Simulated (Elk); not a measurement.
**WSi2: single-point calculation**

The run: single-point calculation of WSi2 (3 atoms in the cell). Method and program: DFT, LDA (Perdew-Wang), all-electron APW+lo, Dirac cores, scalar-relativistic bands; ground state, no spin polarisation (Elk 11.2.3 (patched build)).

The structure derives from an entry of the Crystallography Open Database.

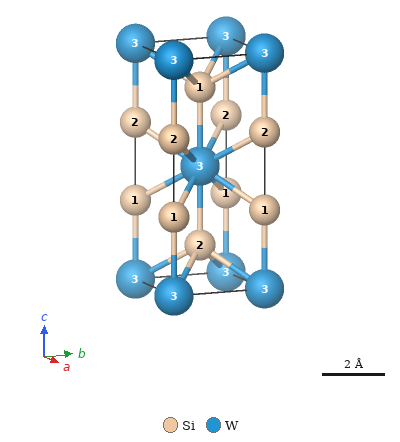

*The structure as given in the input (ball-and-stick view of the cell 2 times as large as that of the calculation, set on its symmetry axes, seen slightly off an axis; atoms are numbered from 1 in the order of the input).*

Input file (elk.in):
```
tasks
  0

xctype
  3

rgkmax
  7.5

gmaxvr
  14.0

lmaxapw
  9

lmaxo
  7

lmaxi
  2

nrmtscf
  1.5

lradstp
  4

nempty
  5

epspot
  1e-06

epsengy
  0.0001

maxscl
  150

swidth
  0.001

sppath
  './'

avec
  -3.03660090966 3.03660090966 7.39818329160
  3.03660090966 -3.03660090966 7.39818329160
  3.03660090966 3.03660090966 -7.39818329160

atoms
  2
  'Si.in'
  2
  0.334700000000 0.334700000000 0.000000000000   0.000 0.000 0.000
  0.665300000000 0.665300000000 0.000000000000   0.000 0.000 0.000
  'W.in'
  1
  0.000000000000 0.000000000000 0.000000000000   0.000 0.000 0.000

ngridk
  10 10 10
```

Run on 2 threads of Arm Neoverse N1, 54 GiB of memory available, shared host.

Run as:
```bash
OMP_NUM_THREADS=2 elk
```

Standard output:
```
┌─────────────────────────────────┐
│ Elk code version 11.2.3 started │
└─────────────────────────────────┘

┌──────────────────┐
│ Current task : 0 │
└──────────────────┘

Warning(gndstate): core states of species 1 leak from the muffin-tin :   0.3809965223E-02

┌──────────────────┐
│ Elk code stopped │
└──────────────────┘
```

INFO.OUT (set-up, first and last loops):
```
┌─────────────────────────┐
│ Elk code version 11.2.3 │
└─────────────────────────┘

All units are atomic (Hartree, Bohr, etc.)

┌─────────────────────────────────────────────────┐
│ Ground-state run starting from atomic densities │
└─────────────────────────────────────────────────┘

Lattice vectors :
  -3.036600910       3.036600910       7.398183292
   3.036600910      -3.036600910       7.398183292
   3.036600910       3.036600910      -7.398183292

Reciprocal lattice vectors :
 -0.1517855109E-16   1.034575417      0.4246437983
   1.034575417     -0.1517855109E-16  0.4246437983
   1.034575417       1.034575417     -0.4267952674E-18

Unit cell volume      :    272.8729674
Brillouin zone volume :   0.9090318318

Muffin-tin inner radius fraction :   0.1000000000E-01

Nuclei treated as point charges

Species : 1 (Si)
 parameters loaded from : Si.in
 name : silicon
 nuclear charge    :   -14.00000000
 electronic charge :    14.00000000
 atomic mass :    51196.73458
 muffin-tin radius :    2.000000000
 number of radial points in muffin-tin :    597
 inner part over the whole radius :   0.9155127459E-02
 number on inner part of muffin-tin    :    417
 approximate nuclear radius :   0.5963282101E-04
 number of mesh points to nuclear radius :    197
 atomic positions (lattice), magnetic fields (Cartesian) :
  1 :   0.33470000  0.33470000  0.00000000    0.00000000  0.00000000  0.00000000
  2 :  -0.33470000 -0.33470000  0.00000000    0.00000000  0.00000000  0.00000000

Species : 2 (W)
 parameters loaded from : W.in
 name : tungsten
 nuclear charge    :   -74.00000000
 electronic charge :    74.00000000
 atomic mass :    335119.8193
 muffin-tin radius :    2.550000000
 number of radial points in muffin-tin :   1049
 inner part over the whole radius :   0.9758305800E-02
 number on inner part of muffin-tin    :    757
 approximate nuclear radius :   0.1010025921E-03
 number of mesh points to nuclear radius :    410
 atomic positions (lattice), magnetic fields (Cartesian) :
  1 :   0.00000000  0.00000000  0.00000000    0.00000000  0.00000000  0.00000000

Total number of atoms per unit cell :    3
Total muffin-tin volume :    136.4765445
 ratio of muffin-tin to unit cell volume :   0.5001468110

Spin treatment :
 spin-unpolarised

Number of Bravais lattice symmetries :   16
Number of crystal symmetries         :   16
Crystal has inversion symmetry
Real symmetric eigensolver will be used

k-point grid :     10    10    10
k-point offset :    0.000000000       0.000000000       0.000000000
k-point set is reduced with full crystal symmetry group
Total number of k-points :      102

Muffin-tin radius times maximum |G+k| :    7.500000000
 using average radius
Maximum |G+k| for APW functions       :    3.435114504
Maximum (1/2)|G+k|²                   :    5.900005827
Maximum |G| for potential and density :    14.00000000
Constant for pseudocharge density :    9
 order of it for each species :   16  16
 order of it for pair densities of each species (exact exchange by exxq0 0: 17) :    9  15
Radial integration step length :    4

G-vector grid sizes :     40    40    40
Number of G-vectors :    12645

Maximum angular momentum used for
 APW functions            :    9
 outer part of muffin-tin :    7
 inner part of muffin-tin :    2

Total nuclear charge    :   -102.0000000
Total core charge       :    66.00000000
Total valence charge    :    36.00000000
Total excess charge     :    0.000000000
Total electronic charge :    102.0000000

Effective Wigner radius, rₛ :   0.8611733420

Number of empty states         :     15
Total number of valence states :     34
Total number of core states    :     66

Third-order local-orbitals added for an l without core states : T
Total number of local-orbitals :     67

Exchange-correlation functional :      3     0     0
 Perdew-Wang/Ceperley-Alder, Phys. Rev. B 45, 13244 (1992)
 gradient requirement :    0
 local density approximation (LDA)

Smearing type :    3
 Fermi-Dirac
Smearing width :   0.1000000000E-02
Effective electronic temperature (K) :    315.7750248

Mixing type :    3
 Broyden mixing, J. Phys. A: Math. Gen. 17, L317 (1984)

Kohn-Sham potential initialised from atomic data

┌──────────────────────────────┐
│ Self-consistent loop started │
└──────────────────────────────┘

┌─────────────────┐
│ Loop number : 1 │
└─────────────────┘

Energies :
 Fermi                       :     0.34931622317068
 sum of occupied eigenvalues :     -10202.244768935
 electron kinetic            :      18771.260099662
 core electron kinetic       :      18123.487151074
 Coulomb                     :     -35151.382034206
 Coulomb potential           :     -28503.642438565
 nuclear-nuclear             :     -1505.3613546789
 electron-nuclear            :     -38816.107062307
 Hartree                     :      5170.0863827804
 Madelung                    :     -20899.560814923
 xc potential                :     -469.86243003170
 exchange                    :     -345.69238438435
 correlation                 :     -9.8240799210180
 electron entropic           :    -0.49344593625585E-04
 total energy                :     -16735.638448194

Charges :
 core                        :    66.00000000
 valence                     :    36.00000000
 interstitial                :    6.043351802
 muffin-tins (core leakage)
  species : 1 (Si)
   atom 1                    :    11.81022046     (  0.4042907509E-02)
   atom 2                    :    11.81022046     (  0.4042907509E-02)
  species : 2 (W)
   atom 1                    :    72.33620727     ( -0.3561525688E-06)
 total in muffin-tins        :    95.95664820
 total calculated charge     :    101.9916008
 total charge                :    102.0000000
 error                       :   0.8399209500E-02

[... loops left out ...]

┌──────────────────┐
│ Loop number : 16 │
└──────────────────┘

Energies :
 Fermi                       :     0.47109407647695
 sum of occupied eigenvalues :     -10194.399845515
 electron kinetic            :      18777.640812237
 core electron kinetic       :      18124.916413003
 Coulomb                     :     -35156.720939443
 Coulomb potential           :     -28500.041219110
 nuclear-nuclear             :     -1505.3613546789
 electron-nuclear            :     -38830.509206721
 Hartree                     :      5179.1496219566
 Madelung                    :     -20906.700329888
 xc potential                :     -471.99943864095
 exchange                    :     -345.94627024958
 correlation                 :     -9.8295698590716
 electron entropic           :    -0.46554193549597E-04
 total energy                :     -16734.856013870

Charges :
 core                        :    66.00000000
 valence                     :    36.00000000
 interstitial                :    5.944032587
 muffin-tins (core leakage)
  species : 1 (Si)
   atom 1                    :    11.81031590     (  0.3809965223E-02)
   atom 2                    :    11.81031590     (  0.3809965223E-02)
  species : 2 (W)
   atom 1                    :    72.43533561     ( -0.3966605817E-06)
 total in muffin-tins        :    96.05596741
 total calculated charge     :    101.9920514
 total charge                :    102.0000000
 error                       :   0.7948573070E-02

┌──────────────────────────────┐
│ Self-consistent loop stopped │
└──────────────────────────────┘

Warning : core states of species 1 leak from the muffin-tin :   0.3809965223E-02

Wrote STATE.OUT
```

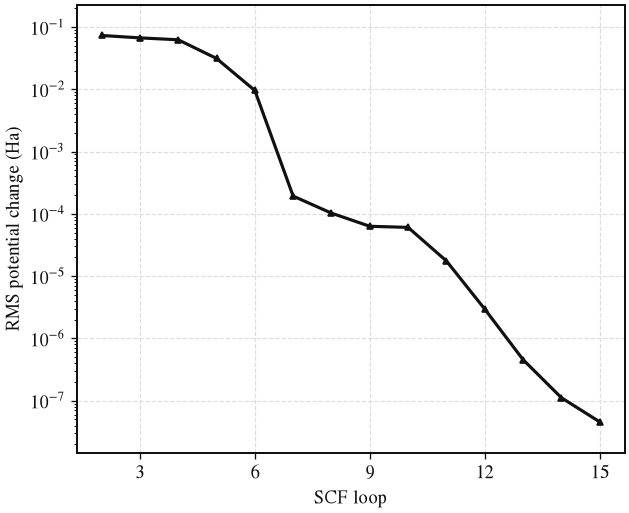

*Convergence of the self-consistent field: RMS potential change against the SCF loop.*

The residual falls at every step.

Summary:

- outcome: converged
- space group (tolerance 0.01 Å): I4/mmm (139)
- total energy: −16734.856014 hartree
- Fermi energy: 0.471094 hartree
- wall time: 43 s (CPU time 81 s)
- peak memory: 0.09 GiB

The program warns: core states of species 1 leak from the muffin-tin. Spin–orbit coupling is left out, which matters for W.
